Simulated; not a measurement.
**Run report: C2H4SSi, single-point calculation**

C2H4SSi, computed with RKS PBE-D4/def2-TZVPP.

The geometry comes from this level: PBE0-D4/def2-TZVP.

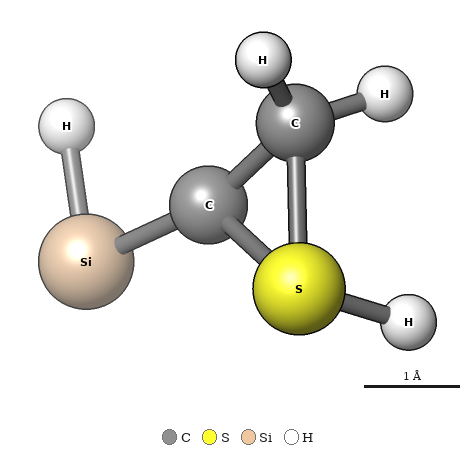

**Figure 1.** The structure (ball-and-stick view, seen at a tilt).

Results in brief:

- outcome: converged
- total energy: −20838.4615 eV
- mean-field energy: −20838.2526 eV
- dispersion energy: −0.2089 eV
- SCF solution under orbital rotations: stable
- hardware: 2 threads of Arm Neoverse V1, 23 GiB of memory available, shared host
- wall time: 4.5 s (CPU time 7.2 s)
- peak memory: 0.23 GiB

Input file:
```yaml
crystal:
  periodic: [false, false, false]
  atoms:
    - {symbol: C, position_ang: [-0.065155, 0.819153, 0.014071]}
    - {symbol: S, position_ang: [1.070130, 0.795616, 1.462694]}
    - {symbol: C, position_ang: [0.090763, -0.480883, 0.600978]}
    - {symbol: Si, position_ang: [-0.113177, -2.188692, 0.990728]}
    - {symbol: H, position_ang: [2.229983, 0.855674, 0.756705]}
    - {symbol: H, position_ang: [0.448899, 1.082545, -0.914826]}
    - {symbol: H, position_ang: [-0.938426, 1.438278, 0.221631]}
    - {symbol: H, position_ang: [-1.144286, -2.307358, -0.138551]}
basis:
  gaussian: {orbitals: def2-TZVPP}
hamiltonian: {xc: pbe, dispersion: d4}
```

Command:
```bash
dft run in.yaml --threads 2 --pin off --events-out ev --progress --plain --max-ram 4352MiB
```

Log:
```
Functional definition: PBE
  name "PBE"
  cite "Perdew, Burke & Ernzerhof, Phys. Rev. Lett. 77, 3865 (1996) doi:10.1103/PhysRevLett.77.3865"
  parent pbe
  parameter kappa = 0.804
  parameter beta = 0.06672455060314922
  exchange = pbe_x(kappa = kappa, mu = beta*pi^2/3)
  correlation = pbe_c(beta = beta)
1168 factors; their error is unknown
mean field evaluation 1: about -20820.0021 eV, gradient 8.6e1 eV
mean field evaluation 2: about -20677.9993 eV, gradient 2.0e2 eV
mean field evaluation 4: about -20837.9553 eV, gradient 1.1e1 eV
mean field evaluation 8: about -20838.2839 eV, gradient 1.3e-1 eV
mean field evaluation 16: about -20838.2526 eV, gradient 6.6e-4 eV
mean field -20838.25258967 eV, -765.7916579956 hartree, gradient 4.1e-5 eV, S^2 0.000000; 0 other end points of the search recorded, 0 dependent functions left out
reference -20838.25262918 eV, -765.7916594474 hartree; 23, 23 occupied and 179, 179 virtual orbitals, 1168 factors
Total energy: -20838.46153551 eV, -765.7993366133 hartree
```
